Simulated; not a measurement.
**A Fermi-surface study of YGa (Cmcm)**

Input

```yaml
crystal:
  lattice:
    - [2.151, -5.43, 0.0]
    - [2.151, 5.43, 0.0]
    - [0.0, 0.0, 4.073]
  atoms:
    - { symbol: "Y", position: [0.862, 0.138, 0.75] }
    - { symbol: "Y", position: [0.138, 0.862, 0.25] }
    - { symbol: Ga, position: [0.583, 0.417, 0.75] }
    - { symbol: Ga, position: [0.417, 0.583, 0.25] }
basis:
  ecutwfc: 420
kpoints:
  mp_grid: { grid: [10, 10, 10] }
hamiltonian:
  xc: pbesol
scf:
  occupations: { method: gaussian, width: 0.05 }
output:
  forces: true
  eigenvalues: true
  eigenstates:
    nscf_kmesh: { grid: [18, 18, 18] }
    top_band: c6
    de_dk: true
    localisation: true
  stress: true
checkpoint:
  write: ck
  compress: false
  write_wavefunctions: false
  write_every: 100000
```

Run with:

```sh
dft run input.yaml --threads 1 --pin off --max-ram 3072MiB --backend cpu --events-out ev --progress --plain --runs-dir out
```

All numbers here come from an electronic-structure code, DFT PBEsol, scalar-relativistic, plane waves, PAW; levels and slopes on a dense k mesh at the converged density. No spin polarisation. The levels come from a k mesh of 18×18×18 points. Unrelaxed database geometry (largest force 0.5 eV/Å).

## 1. The sheets

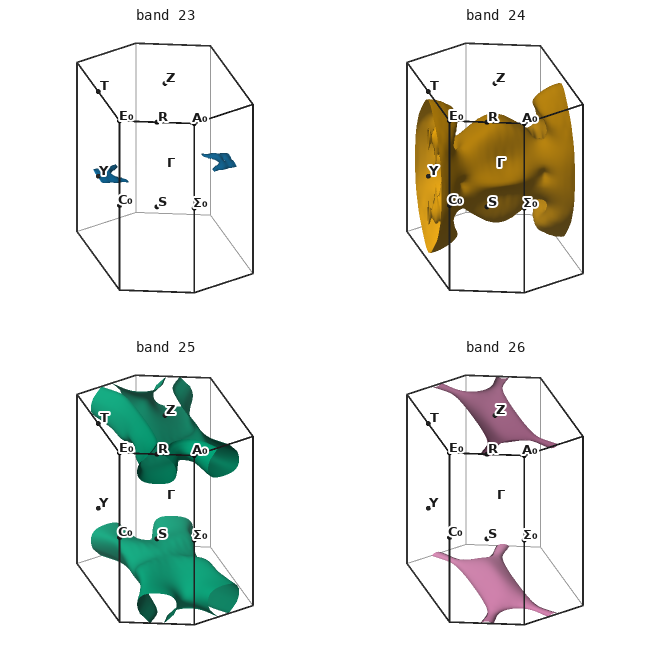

Fermi surface of this crystal. Each panel holds one band. The brighter face of a sheet looks towards empty states.

**What does each sheet look like, and where are the electron and hole pockets?**

Four bands cross the Fermi level; this is a three-dimensional metal.

Band 23: one hole pocket centred at Y, no more than about three mesh steps wide (0.13 % of the zone).
Band 24: one open hole tube parallel to Γ–Y and specks under 0.04 % of the zone, which the mesh doesn't resolve and which may come from the interpolation.
Band 25: an open sheet between a empty part that runs through the repeated zones in all directions and a filled one that does so in two.
Band 26: an open sheet between a empty part that runs through the repeated zones in all directions and a filled one that does so in two.
A pocket cut by a face of the zone is counted once with the part on the opposite face.
The shape of the surface of band 26 changes its kind within 0.04 eV of this level, so small parts may appear, vanish, join or separate.

**How large are the density of states and the plasma frequency?**

The density of states at the Fermi level is 3.7 states/eV per primitive cell. The intraband plasma frequencies along the cartesian axes x, y and z of the cell as given are 2.8, 2.8 and 3.4 eV.

## 2. Speeds

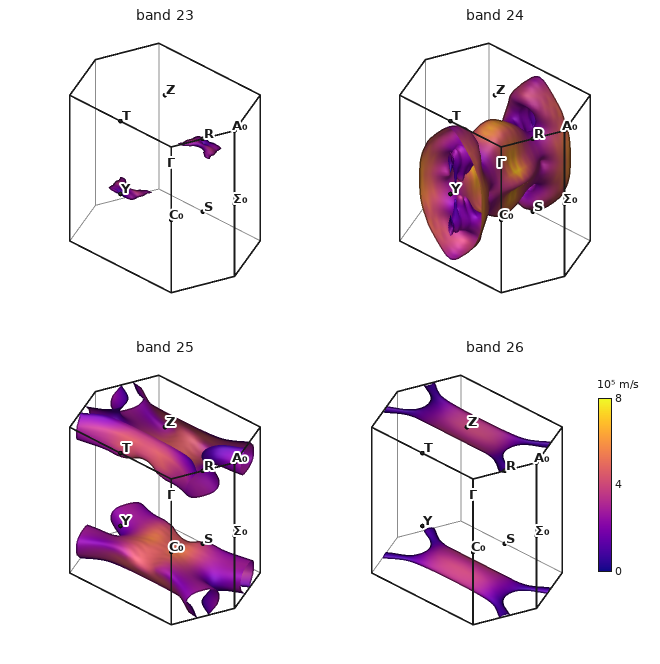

Fermi surface of this crystal, coloured by the Fermi speed.

**Give the range and mean of the Fermi speed for each band.**

Band 23: 1.9 to 3.9 × 10⁵ m/s over most of the sheet, 2.8 × 10⁵ m/s on average over states. Band 24: 1.9 to 6.2 × 10⁵ m/s over most of the sheet, 3.3 × 10⁵ m/s on average over states. Band 25: 1.2 to 5.0 × 10⁵ m/s over most of the sheet, 2.8 × 10⁵ m/s on average over states. Band 26: 1.0 to 3.9 × 10⁵ m/s over most of the sheet, 2.4 × 10⁵ m/s on average over states.

## 3. Weight on the atoms

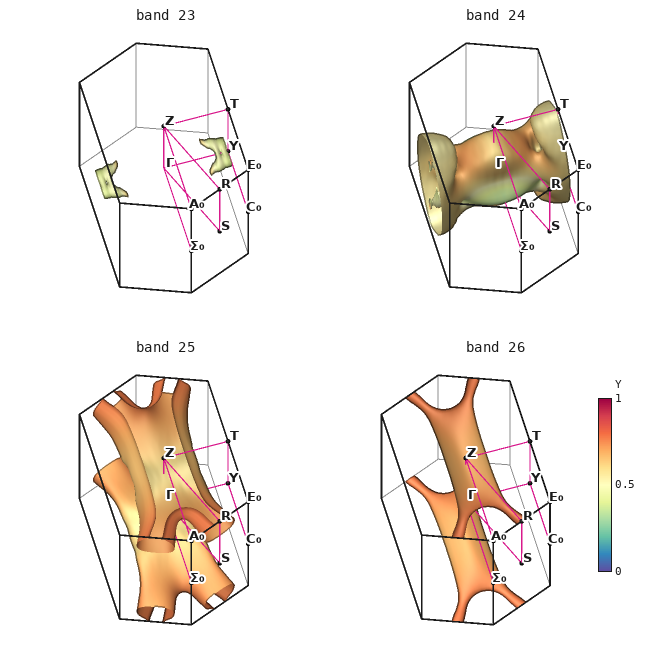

Fermi surface of this crystal, coloured by the weight of the states on Y (Voronoi cells).

**On which elements do the states at the Fermi level lie?**

Band 23: Ga (52 %) and Y (48 %). Band 24: Y (59 %) and Ga (41 %). Band 25: Y (71 %) and Ga (29 %). Band 26: Y (73 %) and Ga (27 %).

Spin-orbit coupling is left out; with Y it can split, shift or remove sheets. Necks and pockets thinner than about two mesh steps aren't resolved, so separate pockets may in truth be joined.

Cost: 2.2 min on 1 thread of Arm Neoverse V2, with other jobs on the host, peak memory 1.3 GiB.
